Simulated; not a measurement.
**Geometry relaxation, with input and output: GdScSi (part 1 of 3)**

GdScSi (I4/mmm, 6 atoms in the cell), computed with DFT PBEsol, scalar-relativistic, plane waves, PAW, spin-polarised.

The structure derives from a Materials Project entry. Figures and captions count atoms from 1; the log counts them from 0 in places.

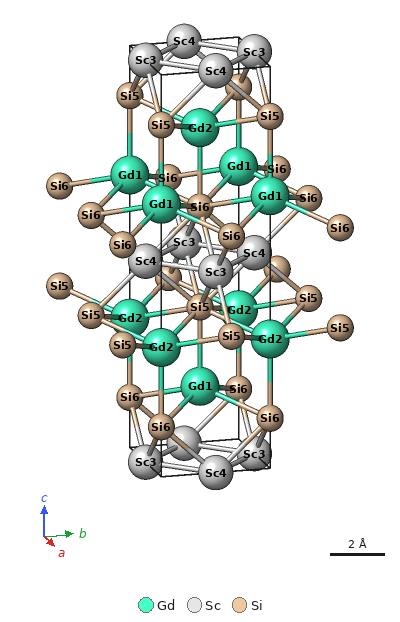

*The input geometry (ball-and-stick view of the cell 2 times as large as that of the calculation, set on its symmetry axes, seen slightly off an axis; bonded neighbours outside the cell are drawn too; atoms are numbered from 1 in the order of the input). An atom can appear more than once, as a periodic image.*

Near neighbours in the periodic cell (some may lie outside the picture): Gd has 5 Si at 3.08 to 3.11 Å; Sc has 4 Sc at 3.00 Å and 4 Si at 2.88 Å; Si has 5 Gd at 3.08 to 3.11 Å and 4 Sc at 2.88 Å.

**Input file**
```yaml
crystal:
  lattice:
    - [-2.12098208, 2.12098208, 7.81766542]
    - [2.12098208, -2.12098208, 7.81766542]
    - [2.12098208, 2.12098208, -7.81766542]
  atoms:
    - { symbol: Gd, position: [0.67821398, 0.67821398, 0.0], spin: 7.91 }
    - { symbol: Gd, position: [0.32178602, 0.32178602, 0.0], spin: 7.91 }
    - { symbol: Sc, position: [0.0, 0.5, 0.5], spin: 0.15 }
    - { symbol: Sc, position: [0.5, 0.0, 0.5], spin: 0.15 }
    - { symbol: Si, position: [0.87551332, 0.87551332, 0.0] }
    - { symbol: Si, position: [0.12448668, 0.12448668, 0.0] }
basis:
  ecutwfc: 420
kpoints:
  mp_grid: { grid: [10, 10, 10] }
hamiltonian:
  xc: pbesol
scf:
  occupations: { method: gaussian, width: 0.05 }
  lower_state_search: "off"
output:
  forces: true
  stress: true
  eigenvalues: true
  populations: true
  hubbard: { sites: [{ species: Gd, l: f }] }
magnetization:
  spin_polarized: true
relax:
  adjacent_minimum: "off"
  f_tol: 0.005
  max_steps: 80
  cell: { stress_tol: 0.05 }
```

Run on 8 threads of Arm Neoverse V2, 24 GiB of memory available, shared host.

Launch command:
```bash
dft run input.yaml --threads 8 --pin off --max-ram 14336MiB --backend cpu --events-out ev --progress --plain --runs-dir out
```

**Output**
```
basis.fft_grid_basis auto: the FFT boxes are laid along the combinations [[1, 0, 1], [0, 1, 1], [0, 0, 1]] of the cell's own vectors, 4.242, 4.242 and 8.373 Å long. The dense box has 30×30×60 points. Along the cell's own vectors, as sized, it would have 60×60×60, 4.00 times as many. Of the 16 symmetry operations that the crystal satisfies within crystal.symmetry.tolerance (time reversal apart; of a slab, those that keep its plane) the dense box along the cell's own vectors carries 16, and the one as laid loses 12 of those. basis.fft_grid_basis: typed keeps the cell's own vectors: state it where this run's energies or levels are differenced outside the engine with another run's, or held beside a run that keeps those vectors.
Gd: projections on atomic orbitals take those of the free atom [Kr 4d10] 4f7 5s2 5p6 5d1 6s2, of charge +0.00 (hamiltonian.pseudopotentials.projection_atoms); the dataset's partial waves leave at most 2.5e-4 of an orbital's norm unspanned inside its sphere
Engine: dft, aarch64-unknown-linux-gnu
Pseudopotentials: kind: paw
Pseudopotential: Gd, paw, valence charge 18, recommended cutoff 420 eV (normal), Gd.paw
Pseudopotential: Sc, paw, valence charge 11, recommended cutoff 420 eV (normal), Sc.paw
Pseudopotential: Si, paw, valence charge 4, recommended cutoff 420 eV (normal), Si.paw
Functional definition: PBEsol
  exchange = pbesol_x
  correlation = pbesol_c
Crystal: 6 atoms, lattice volume = 140.673 Å³
Basis set: ecut = 420 eV, 2699 PW (Γ), FFT grids on a1+a3, a2+a3, a3, exchange–correlation on 60×60×120 points (8 copies of the dense FFT grid, shifted against one another)
Bands: 50, of which v1, the nominal top of the filled ones, is band 33 counted from 1 (32 counted from 0)
Symmetry: 16 space group operations
Space group: I4/mmm (ITA 139), of the structure as read, at distance tolerance 5.2e-5 Å
Magnetic group: BNS 139.531 (UNI 1191), of the structure as read, at distance tolerance 5.2e-5 Å
k-points: 102 of 1000
Non-local potential: Gd, projectors of the file, l = 0: 3, l = 1: 2, l = 2: 2, l = 3: 3
Non-local potential: Sc, projectors of the file, l = 0: 3, l = 1: 2, l = 2: 3, l = 3: 1
Non-local potential: Si, projectors of the file, l = 0: 2, l = 1: 2, l = 2: 2
PAW form: soft (Blöchl's): semilocal exchange-correlation on the pseudo side does not see the compensation charge
PAW frozen core: Gd, regenerated for the run's functional, and the local potential with it (the file was generated under x = pbe(κ = 0.804, μ = 0.2195149727645171), c = pbe(β = 0.06672455060314922))
PAW frozen core: Sc, regenerated for the run's functional, and the local potential with it (the file was generated under x = pbe(κ = 0.804, μ = 0.2195149727645171), c = pbe(β = 0.06672455060314922))
PAW frozen core: Si, regenerated for the run's functional, and the local potential with it (the file was generated under x = pbe(κ = 0.804, μ = 0.2195149727645171), c = pbe(β = 0.06672455060314922))
PAW one-centre angular grid: Gd, 590 points (default); XC on 64 Gauss nodes
PAW one-centre angular grid: Sc, 590 points (default); XC on 64 Gauss nodes
PAW one-centre angular grid: Si, 110 points (default); XC on 64 Gauss nodes
Initial density: superposition of atomic densities (chi_scale 0.1, normalization cell, long waves kept (reshape's long-wave potential 0.00 eV rms))
Starting moments: Σ|m| = 16.12 μB on 4 of 6 sites
Initial wavefunctions: pseudopotential atomic-orbital guess
Functional: x = pbesol(κ = 0.804, μ = 0.12345679012345678), c = pbesol(β = 0.046)
SCF iter   1: F=—  HF=-23921.325035 eV  |F-HF|=—  |Δ(HF+E_count)|=         —  Δρ=1.81e-1 (↑1.46e-1 ↓1.81e-1)  dr2=7.49e0  dr2_m=3.43e1  M=15.667 μB ∫|m|=15.912 μB  β_m=0.30  ethr=3.10e-3  ⟨swp⟩=6.5  Hψ=43394  notcnv=0  defer=1
preconditioner: auto → Kerker (q_TF=auto, 2.405 Å⁻¹)  [metal: Δε(μ)=0.004 eV  Ē_g=6.659 eV  σ=0.050 eV  W_gap=0.05  n_scr=32 (ndim 8)  ℏωp=19.8 eV  f_vac=0.000  D(μ)=5.49/eV (n_scr^D=50)]
spin=Collinear: Kerker preconditioning applied to the charge; magnetization (m = ρ↑ − ρ↓) channel mixes plain (no charge-response kernel on spin).
SCF iter   2: F=—  HF=-23923.296492 eV  |F-HF|=—  |Δ(HF+E_count)|=    1.97e0  Δρ=1.22e-1 (↑1.12e-1 ↓1.22e-1)  dr2=2.14e0  dr2_m=1.76e1  M=15.617 μB ∫|m|=15.824 μB  β_m=0.30  ethr=3.10e-3  ⟨swp⟩=3.2  Hψ=19917  notcnv=0  defer=908
SCF iter   3: F=—  HF=-23924.469283 eV  |F-HF|=—  |Δ(HF+E_count)|=    1.17e0  Δρ=8.73e-2 (↑8.06e-2 ↓8.73e-2)  dr2=9.57e-1  dr2_m=9.05e0  M=15.662 μB ∫|m|=15.870 μB  β_m=0.30  ethr=3.10e-3  ⟨swp⟩=2.4  Hψ=13200  notcnv=0  defer=916
SCF iter   4: F=—  HF=-23925.023931 eV  |F-HF|=—  |Δ(HF+E_count)|=   5.55e-1  Δρ=6.12e-2 (↑6.12e-2 ↓5.92e-2)  dr2=2.90e-2  dr2_m=4.67e0  M=15.723 μB ∫|m|=15.917 μB  β_m=0.30  ethr=1.45e-3  ⟨swp⟩=3.1  Hψ=17322  notcnv=0  defer=928
SCF iter   5: F=—  HF=-23925.379306 eV  |F-HF|=—  |Δ(HF+E_count)|=   3.55e-1  Δρ=4.38e-2 (↑4.38e-2 ↓4.37e-2)  dr2=6.89e-3  dr2_m=2.47e0  M=15.714 μB ∫|m|=15.913 μB  β_m=0.30  ethr=4.40e-5  ⟨swp⟩=3.0  Hψ=21514  notcnv=0  defer=934
SCF iter   6: F=—  HF=-23925.563818 eV  |F-HF|=—  |Δ(HF+E_count)|=   1.85e-1  Δρ=3.16e-2 (↑3.16e-2 ↓3.06e-2)  dr2=2.11e-3  dr2_m=1.25e0  M=15.693 μB ∫|m|=15.889 μB  β_m=0.30  ethr=1.04e-5  ⟨swp⟩=2.5  Hψ=18719  notcnv=0  defer=932
SCF iter   7: F=—  HF=-23925.658874 eV  |F-HF|=—  |Δ(HF+E_count)|=   9.51e-2  Δρ=2.26e-2 (↑2.26e-2 ↓2.26e-2)  dr2=1.39e-3  dr2_m=6.57e-1  M=15.691 μB ∫|m|=15.888 μB  β_m=0.30  ethr=3.20e-6  ⟨swp⟩=2.4  Hψ=17911  notcnv=0  defer=934
Mixer restart at iter 7: flushing history
spin-set hold released at iteration 7 (site moments contracting): the magnetisation degrees of freedom join the quasi-Newton model from the next iteration; the mixer history was flushed
SCF iter   8: F=—  HF=-23925.709658 eV  |F-HF|=—  |Δ(HF+E_count)|=   5.08e-2  Δρ=1.63e-2 (↑1.62e-2 ↓1.63e-2)  dr2=1.68e-3  dr2_m=3.41e-1  M=15.687 μB ∫|m|=15.885 μB  β_m=0.65  ethr=2.11e-6  ⟨swp⟩=2.1  Hψ=17553  notcnv=0  defer=934
SCF iter   9: F=—  HF=-23925.766648 eV  |F-HF|=—  |Δ(HF+E_count)|=   5.70e-2  Δρ=5.76e-4 (↑5.76e-4 ↓4.66e-4)  dr2=1.47e-3  dr2_m=9.89e-5  M=15.683 μB ∫|m|=15.882 μB  β_m=0.76  ethr=2.11e-6  ⟨swp⟩=3.1  Hψ=20653  notcnv=0  defer=933
SCF iter  10: F=—  HF=-23925.766553 eV  |F-HF|=—  |Δ(HF+E_count)|=   9.53e-5  Δρ=3.58e-4 (↑1.72e-4 ↓3.58e-4)  dr2=3.99e-4  dr2_m=3.98e-5  M=15.682 μB ∫|m|=15.877 μB  β_m=0.68  ethr=2.11e-6  ⟨swp⟩=2.0  Hψ=17665  notcnv=0  defer=927
SCF iter  11: F=—  HF=-23925.766460 eV  |F-HF|=—  |Δ(HF+E_count)|=   9.35e-5  Δρ=2.06e-4 (↑2.03e-4 ↓2.06e-4)  dr2=2.27e-4  dr2_m=2.00e-5  M=15.690 μB ∫|m|=15.886 μB  β_m=0.65  ethr=6.04e-7  ⟨swp⟩=2.0  Hψ=16212  notcnv=0  defer=927
SCF iter  12: F=—  HF=-23925.766448 eV  |F-HF|=—  |Δ(HF+E_count)|=   1.12e-5  Δρ=1.12e-4 (↑9.59e-5 ↓1.12e-4)  dr2=3.02e-5  dr2_m=1.08e-5  M=15.693 μB ∫|m|=15.888 μB  β_m=0.82  ethr=3.44e-7  ⟨swp⟩=2.4  Hψ=14626  notcnv=0  defer=927
SCF iter  13: F=—  HF=-23925.766485 eV  |F-HF|=—  |Δ(HF+E_count)|=   3.62e-5  Δρ=9.92e-5 (↑9.92e-5 ↓4.99e-5)  dr2=1.44e-5  dr2_m=5.35e-6  M=15.700 μB ∫|m|=15.894 μB  β_m=0.75  ethr=4.58e-8  ⟨swp⟩=2.0  Hψ=16218  notcnv=0  defer=927
SCF iter  14: F=—  HF=-23925.766496 eV  |F-HF|=—  |Δ(HF+E_count)|=   1.18e-5  Δρ=5.13e-5 (↑5.13e-5 ↓4.38e-5)  dr2=1.15e-6  dr2_m=2.74e-6  M=15.707 μB ∫|m|=15.900 μB  β_m=0.88  ethr=2.18e-8  ⟨swp⟩=2.0  Hψ=15250  notcnv=0  defer=927
SCF iter  15: F=—  HF=-23925.766512 eV  |F-HF|=—  |Δ(HF+E_count)|=   1.53e-5  Δρ=1.97e-5 (↑1.86e-5 ↓1.97e-5)  dr2=6.17e-7  dr2_m=3.78e-7  M=15.719 μB ∫|m|=15.912 μB  β_m=0.94  ethr=1.74e-9  ⟨swp⟩=3.1  Hψ=17752  notcnv=0  defer=927
SCF iter  16: F=—  HF=-23925.766514 eV  |F-HF|=—  |Δ(HF+E_count)|=   2.12e-6  Δρ=1.06e-5 (↑1.06e-5 ↓5.49e-6)  dr2=5.96e-7  dr2_m=6.06e-8  M=15.723 μB ∫|m|=15.916 μB  β_m=0.97  ethr=9.35e-10  ⟨swp⟩=2.2  Hψ=16131  notcnv=0  defer=927
iter 17 did not close the SCF: its close was put off until two iterations running show no level that it waits for move by more than its bar (scf_convergence_deferred on its scf_iter line)
SCF iter  17: F=-23925.766514 eV  HF=-23925.766514 eV  |F-HF|=1.23e-8  |Δ(HF+E_count)|=   2.97e-7  Δρ=1.91e-6 (↑1.21e-6 ↓1.91e-6)  dr2=2.08e-8  dr2_m=1.32e-9  M=15.725 μB ∫|m|=15.919 μB  β_m=0.98  ethr=1.52e-10  ⟨swp⟩=12.6  Hψ=54314  notcnv=0
iter 18 did not close the SCF: its close was put off until two iterations running show no level that it waits for move by more than its bar (scf_convergence_deferred on its scf_iter line)
SCF iter  18: F=-23925.766514 eV  HF=-23925.766514 eV  |F-HF|=2.26e-10  |Δ(HF+E_count)|=   4.08e-9  Δρ=3.32e-7 (↑3.00e-7 ↓3.32e-7)  dr2=6.51e-10  dr2_m=3.69e-11  M=15.725 μB ∫|m|=15.919 μB  β_m=0.99  ethr=3.15e-11  ⟨swp⟩=2.0  Hψ=26337  notcnv=0
SCF iter  19: F=-23925.766514 eV  HF=-23925.766514 eV  |F-HF|=0.00e0  |Δ(HF+E_count)|=  1.96e-10  Δρ=6.68e-8 (↑5.28e-8 ↓6.68e-8)  dr2=2.17e-11  dr2_m=2.42e-12  M=15.725 μB ∫|m|=15.919 μB  ethr=1.00e-12  ⟨swp⟩=1.0  Hψ=23827  notcnv=0
SCF 1 converged in 19 iterations: F = -23925.766514 eV  dr2 = 2.17e-11
  greatest PAW one-centre occupation: 0.998 electrons in one spin orbital (limit 2), on the Gd atom at site 1 (counted from 0), in its partial waves of l = 0
relax step   1: F+E_penalty+E_count = -23925.76651400 eV  Δ(F+E_penalty+E_count) = +0.000e0 eV  max|allowed force component| = 1.036e-1 eV/Å  Δτ_max = 0.0000 Å  P = -3.335 GPa  Ω = 140.673 Å³  (19 SCF iters, dr2 threshold 1.00e-7 eV, accepted)
Crystal: 6 atoms, lattice volume = 129.644 Å³
Basis set: ecut = 420 eV, 2549 PW (Γ), FFT grids on a1+a3, a2+a3, a3, exchange–correlation on 60×60×120 points (8 copies of the dense FFT grid, shifted against one another)
Initial density: handed on by an earlier stage of this run
Starting moments: Σ|m| = 16.12 μB on 4 of 6 sites; this step starts from the density that it was given
Initial wavefunctions: those handed on with the density
iter 1 solved again at ethr=2.02e-4 eV; its pass at ethr=3.10e-3 eV (dr2=1.34e-1 eV) is discarded
```

Cost: the PBEsol cell relaxation behind this (6 atoms in its input) took 76 s on 8 threads of Arm Neoverse V2. The machine was shared, and the program was a development build.
